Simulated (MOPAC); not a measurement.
# PM3 run of C12H10O (SMILES c1ccc(Oc2ccccc2)cc1)

Aim: the adiabatic ionisation energy of C12H10O at PM3, from 2 runs. 

The results are computed with MOPAC 23.2.5.

12 further runs of the same task are left out: 12 set aside as unsound or not needed.

**Measured values to compare with.**

From CRC Handbook of Chemistry and Physics, for the gas at 298.15 K: heat of formation 12.4 kcal/mol.

The results are compared with them further down.

### Step 1. The structure to begin with

C12H10O: 23 atoms, total charge 0, spin state singlet. As SMILES, `c1ccc(Oc2ccccc2)cc1`. All atoms were displaced at random from a relaxed shape. The run starts from this shape.

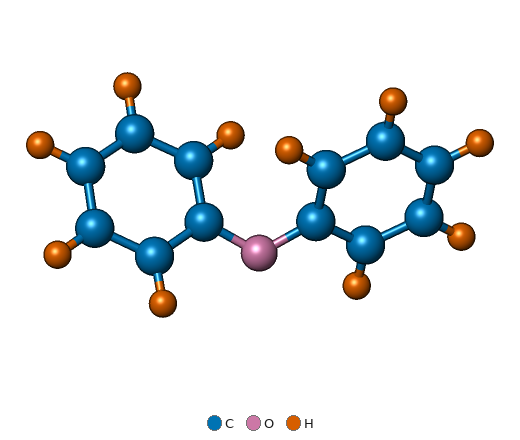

The structure, seen from a chosen angle (carbon blue, oxygen pink, hydrogen orange).

### Step 2. A geometry optimisation at PM3

c12h10o.mop reads:

```
PM3 DISP CYCLES=300 PRECISE CHARGE=0 BONDS EF GNORM=0.05 AUX(PRECISION=9) THREADS=1
diphenyl oxide, PM3

C     -1.549350 1    -2.437532 1    -2.375918 1
C     -0.432911 1    -3.086992 1    -1.874938 1
C      0.478516 1    -2.402212 1    -1.054596 1
C      0.276460 1    -1.038202 1    -0.802743 1
O      1.241945 1    -0.398478 1    -0.102260 1
C      0.932248 1     0.656741 1     0.722941 1
C     -0.278728 1     0.747981 1     1.429777 1
C     -0.502814 1     1.827307 1     2.279145 1
C      0.472363 1     2.790901 1     2.459621 1
C      1.679028 1     2.683958 1     1.768559 1
C      1.891185 1     1.615540 1     0.935036 1
C     -0.836950 1    -0.397197 1    -1.336751 1
C     -1.729050 1    -1.097536 1    -2.123162 1
H     -2.251741 1    -2.970436 1    -2.983298 1
H     -0.276546 1    -4.138417 1    -2.040760 1
H      1.339540 1    -2.882671 1    -0.647414 1
H     -1.048434 1     0.013250 1     1.309962 1
H     -1.423753 1     1.901477 1     2.802431 1
H      0.293628 1     3.624797 1     3.103861 1
H      2.449481 1     3.423454 1     1.890610 1
H      2.820479 1     1.510506 1     0.405288 1
H     -0.971978 1     0.642419 1    -1.174788 1
H     -2.574445 1    -0.580865 1    -2.537572 1
```

Command:

```sh
mopac c12h10o.mop
```

c12h10o.out:

```text
MOPAC v23.2.5
PM3 CALCULATION RESULTS
[...]
 *  GNORM      - EXIT WHEN GRADIENT NORM DROPS BELOW 0.050
[...]
           Empirical Formula: C12 H10 O  =    23 atoms
      MOLECULAR POINT GROUP   :   C2
[...]
 CYCLE:     1 TIME:   0.004 TIME LEFT:  2.00D  GRAD.:   125.786 HEAT:  26.41955
[...]
 CYCLE:    88 TIME:   0.004 TIME LEFT:  2.00D  GRAD.:     0.028 HEAT:  20.19535
[...]
     SCF FIELD WAS ACHIEVED
[...]
                              SUM =         20.19535 KCAL/MOL = FINAL HEAT OF FORMATION
          TOTAL ENERGY            =      -1868.06086 EV
          ELECTRONIC ENERGY       =     -10347.03743 EV
          CORE-CORE REPULSION     =       8478.97657 EV
          COSMO AREA              =        206.57 SQUARE ANGSTROMS
          COSMO VOLUME            =        211.48 CUBIC ANGSTROMS
          GRADIENT NORM           =          0.02804          =       0.00585 PER ATOM
          IONIZATION POTENTIAL    =          9.088328 EV
          HOMO LUMO ENERGIES (EV) =         -9.088  0.077
          NO. OF FILLED LEVELS    =         32
          MOLECULAR WEIGHT        =        170.2104         POINT GROUP:  C2
[...]
                             CARTESIAN COORDINATES
   1    C       -1.536181368    -2.414105557    -2.391081677
   2    C       -0.489816392    -3.095753305    -1.776867581
   3    C        0.420890918    -2.415847135    -0.977508395
   4    C        0.271957982    -1.033643671    -0.805535805
   5    O        1.283892109    -0.414532500    -0.084670393
   6    C        0.919299953     0.648991772     0.729414714
   7    C       -0.255145544     0.674927268     1.488792244
   8    C       -0.474320677     1.739075976     2.355613688
   9    C        0.463684067     2.759952950     2.468757104
  10    C        1.630938540     2.723748561     1.711773840
  11    C        1.869409023     1.673010944     0.834475111
  12    C       -0.774310254    -0.339317992    -1.421909688
  13    C       -1.676164873    -1.041729649    -2.212531818
[...]
              NET ATOMIC CHARGES AND DIPOLE CONTRIBUTIONS
  ATOM NO.   TYPE          CHARGE      No. of ELECS.   s-Pop       p-Pop
    1          C          -0.124993        4.1250     1.18002     2.94497
    2          C          -0.078185        4.0782     1.17742     2.90076
    3          C          -0.126054        4.1261     1.17790     2.94815
    4          C           0.067433        3.9326     1.17151     2.76106
    5          O          -0.131804        6.1318     1.82785     4.30395
    6          C           0.067769        3.9322     1.17151     2.76072
    7          C          -0.152219        4.1522     1.18062     2.97160
    8          C          -0.074896        4.0749     1.17656     2.89833
    9          C          -0.125260        4.1253     1.18002     2.94524
   10          C          -0.078012        4.0780     1.17741     2.90061
   11          C          -0.126327        4.1263     1.17787     2.94846
   12          C          -0.151741        4.1517     1.18062     2.97112
[...]
 DIPOLE           X         Y         Z       TOTAL
 POINT-CHG.    -0.770     0.245     0.050     0.809
 HYBRID        -0.211     0.068     0.014     0.222
 SUM           -0.981     0.313     0.064     1.032
[...]
 * JOB ENDED NORMALLY *
[...]
```

Run time: 0.46 s. Hardware: 1 thread of AMD EPYC 9R45 (Zen 5), shared host.

The path in brief:

```tsv
step	energy from the first frame kept (eV)	largest force (eV/Å)
0	0.0000	2.3364
4	-0.2459	0.9746
8	-0.2628	0.3474
12	-0.2653	0.0791
16	-0.2658	0.0743
20	-0.2660	0.0842
24	-0.2663	0.0419
28	-0.2666	0.0249
32	-0.2673	0.0360
36	-0.2679	0.0231
40	-0.2682	0.0155
44	-0.2684	0.0104
48	-0.2686	0.0103
52	-0.2688	0.0159
56	-0.2692	0.0145
60	-0.2695	0.0144
64	-0.2698	0.0146
68	-0.2699	0.0045
72	-0.2699	0.0097
76	-0.2699	0.0123
80	-0.2699	0.0036
84	-0.2699	0.0032
87	-0.2699	0.0004
```

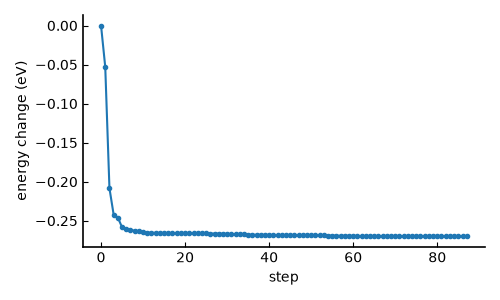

Energy along the run.

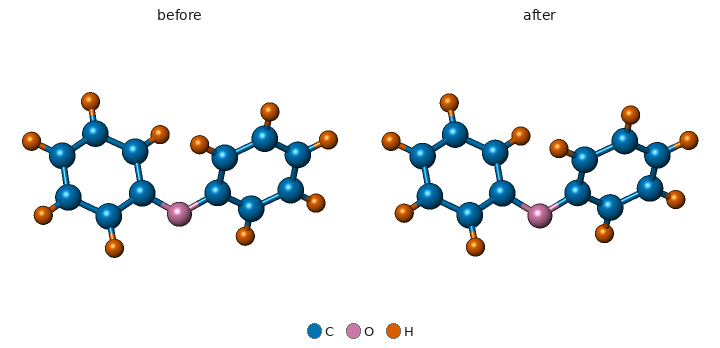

Before and after, at one scale.

After the run. Some bond lengths: C1–C2 1.392 Å, C2–C3 1.389 Å, C3–C4 1.401 Å, C4–O5 1.388 Å, O5–C6 1.388 Å, C6–C7 1.399 Å, C7–C8 1.390 Å, C8–C9 1.391 Å, C9–C10 1.392 Å, C6–C11 1.401 Å, C10–C11 1.389 Å, C4–C12 1.399 Å, C1–C13 1.391 Å, C12–C13 1.390 Å, C1–H14 1.095 Å, C2–H15 1.095 Å. Some angles: C1–C2–C3 120.5°, C2–C1–C13 120.1°, C2–C3–C4 118.9°, C3–C4–O5 115.2°, C3–C4–C12 121.0°, O5–C4–C12 123.6°, C4–O5–C6 117.1°, O5–C6–C7 123.6°, O5–C6–C11 115.2°, C7–C6–C11 121.0°.

### Step 3. The doublet cation: a geometry optimisation at PM3

calc.mop reads:

```
DISP CHARGE=1 UHF GNORM=0.05 CYCLES=300 PM3 AUX(PRECISION=6) THREADS=1
C12H10O

C     -1.536181 +1    -2.414106 +1    -2.391082 +1
C     -0.489816 +1    -3.095753 +1    -1.776868 +1
C      0.420891 +1    -2.415847 +1    -0.977508 +1
C      0.271958 +1    -1.033644 +1    -0.805536 +1
O      1.283892 +1    -0.414533 +1    -0.084670 +1
C      0.919300 +1     0.648992 +1     0.729415 +1
C     -0.255146 +1     0.674927 +1     1.488792 +1
C     -0.474321 +1     1.739076 +1     2.355614 +1
C      0.463684 +1     2.759953 +1     2.468757 +1
C      1.630939 +1     2.723749 +1     1.711774 +1
C      1.869409 +1     1.673011 +1     0.834475 +1
C     -0.774310 +1    -0.339318 +1    -1.421910 +1
C     -1.676165 +1    -1.041730 +1    -2.212532 +1
H     -2.250088 +1    -2.959084 +1    -3.016958 +1
H     -0.382232 +1    -4.175821 +1    -1.921829 +1
H      1.247405 +1    -2.951102 +1    -0.496526 +1
H     -0.992736 +1    -0.130839 +1     1.397906 +1
H     -1.390618 +1     1.769027 +1     2.954377 +1
H      0.283908 +1     3.593267 +1     3.155514 +1
H      2.367399 +1     3.528731 +1     1.805347 +1
H      2.790067 +1     1.641664 +1     0.240859 +1
H     -0.882465 +1     0.742165 +1    -1.279663 +1
H     -2.498816 +1    -0.507672 +1    -2.699390 +1
```

Command:

```sh
mopac calc.mop
```

calc.out, cut to the lines that bear on the results:

```text
MOPAC v23.2.5
PM3 CALCULATION RESULTS
[...]
 *  GNORM      - EXIT WHEN GRADIENT NORM DROPS BELOW 0.050
[...]
           Empirical Formula: C12 H10 O  =    23 atoms
      MOLECULAR POINT GROUP   :   C2
[...]
 CYCLE:     1 TIME:   0.016 TIME LEFT:  2.00D  GRAD.:   109.019 HEAT:  218.7477
[...]
 CYCLE:   111 TIME:   0.008 TIME LEFT:  2.00D  GRAD.:     0.044 HEAT:  212.7572
[...]
     SCF FIELD WAS ACHIEVED
[...]
                              SUM =        212.75712 KCAL/MOL = FINAL HEAT OF FORMATION
          TOTAL ENERGY            =      -1859.71059 EV
          ELECTRONIC ENERGY       =     -10305.67514 EV
          CORE-CORE REPULSION     =       8445.96455 EV
          COSMO AREA              =        208.57 SQUARE ANGSTROMS
          COSMO VOLUME            =        211.43 CUBIC ANGSTROMS
          GRADIENT NORM           =          0.04445          =       0.00927 PER ATOM
          IONIZATION POTENTIAL    =         13.550279 EV
          ALPHA SOMO LUMO (EV)    =        -13.550 -5.417
          BETA  SOMO LUMO (EV)    =        -13.557 -7.553
          NO. OF ALPHA ELECTRONS  =         32
          NO. OF BETA  ELECTRONS  =         31
          MOLECULAR WEIGHT        =        170.2104         POINT GROUP:  C1
[...]
                             CARTESIAN COORDINATES
[...]
              NET ATOMIC CHARGES AND DIPOLE CONTRIBUTIONS
  ATOM NO.   TYPE          CHARGE      No. of ELECS.   s-Pop       p-Pop
    1          C          -0.042461        4.0425     1.18723     2.85524
    2          C          -0.068602        4.0686     1.18453     2.88408
    3          C          -0.059871        4.0599     1.17877     2.88110
    4          C          -0.045804        4.0458     1.18255     2.86325
    5          O           0.046561        5.9534     1.80082     4.15261
    6          C           0.207802        3.7922     1.19928     2.59292
    7          C          -0.118523        4.1185     1.19789     2.92063
    8          C          -0.042520        4.0425     1.18964     2.85288
    9          C           0.029468        3.9705     1.20149     2.76904
   10          C          -0.064037        4.0640     1.19022     2.87382
   11          C          -0.066946        4.0669     1.19625     2.87069
   12          C          -0.103680        4.1037     1.17948     2.92420
[...]
                    (S**2)  =    1.040057
[...]
 * JOB ENDED NORMALLY *
[...]
```

Wall time 0.76 s (1 thread of AMD EPYC 9R45 (Zen 5), shared host).

Step by step:

```tsv
step	energy from the first frame kept (eV)	largest force (eV/Å)
0	0.0000	2.3242
5	-0.1347	0.3636
10	-0.1526	0.3421
15	-0.1629	0.5157
20	-0.1727	0.1792
25	-0.1934	0.1664
30	-0.2160	0.1696
35	-0.2343	0.1444
40	-0.2452	0.0931
45	-0.2515	0.1247
50	-0.2563	0.0642
55	-0.2573	0.0298
60	-0.2583	0.0218
65	-0.2592	0.0154
70	-0.2595	0.0093
75	-0.2594	0.0209
80	-0.2596	0.0228
85	-0.2597	0.0059
90	-0.2597	0.0018
95	-0.2597	0.0061
100	-0.2597	0.0024
105	-0.2598	0.0036
110	-0.2598	0.0006
```

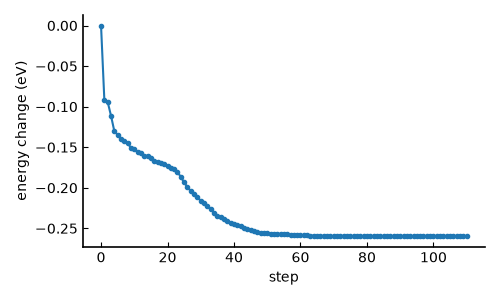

Energy along the run.

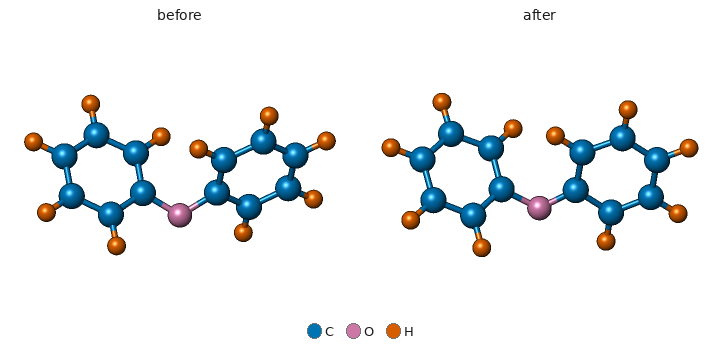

Before and after, at one scale.

After the run. Some bond lengths: C1–C2 1.395 Å, C2–C3 1.391 Å, C3–C4 1.402 Å, C4–O5 1.397 Å, O5–C6 1.316 Å, C6–C7 1.439 Å, C7–C8 1.374 Å, C8–C9 1.415 Å, C9–C10 1.411 Å, C6–C11 1.447 Å, C10–C11 1.376 Å, C4–C12 1.402 Å, C1–C13 1.396 Å, C12–C13 1.390 Å, C1–H14 1.097 Å, C2–H15 1.097 Å. Some angles: C1–C2–C3 120.5°, C2–C1–C13 120.5°, C2–C3–C4 118.1°, C3–C4–O5 114.9°, C3–C4–C12 122.4°, O5–C4–C12 122.3°, C4–O5–C6 121.7°, O5–C6–C7 126.2°, O5–C6–C11 113.7°, C7–C6–C11 120.1°.

### Step 4. What came out

Level: PM3.

| quantity | value |
| --- | --- |
| run 1, PM3: total energy at the end | -68.64997 Eh |
| run 1, PM3: dipole moment | 1.03 D |
| run 1, PM3: HOMO energy | -9.09 eV |
| run 1, PM3: LUMO energy | 0.08 eV |
| run 1, PM3: HOMO–LUMO gap | 9.16 eV |
| run 1, PM3: heat of formation | 20.2 kcal/mol |
| doublet cation: total energy at the end | -68.34310 Eh |
| doublet cation: HOMO energy (over α and β) | -13.55 eV |
| doublet cation: LUMO energy (over α and β) | -7.55 eV |
| doublet cation: heat of formation | 212.8 kcal/mol |
| doublet cation: ⟨S²⟩ | 1.040 |
| adiabatic ionisation energy (to the doublet cation, no zero-point term) | 8.350 eV |

What this shows: The adiabatic ionisation energy (to the doublet cation, no zero-point term) is 8.35 eV (806 kJ/mol). The optimisation (run 1, PM3) took 87 steps and changed the energy by -0.270 eV. The measured heat of formation at 298 K is 12.4 kcal/mol (CRC Handbook of Chemistry and Physics); the method is off by +7.8 kcal/mol. ⟨S²⟩ (doublet cation) is 1.04 where a pure doublet has 0.75: the reference is spin-contaminated. The optimisation (doublet cation) took 110 steps and changed the energy by -0.260 eV.
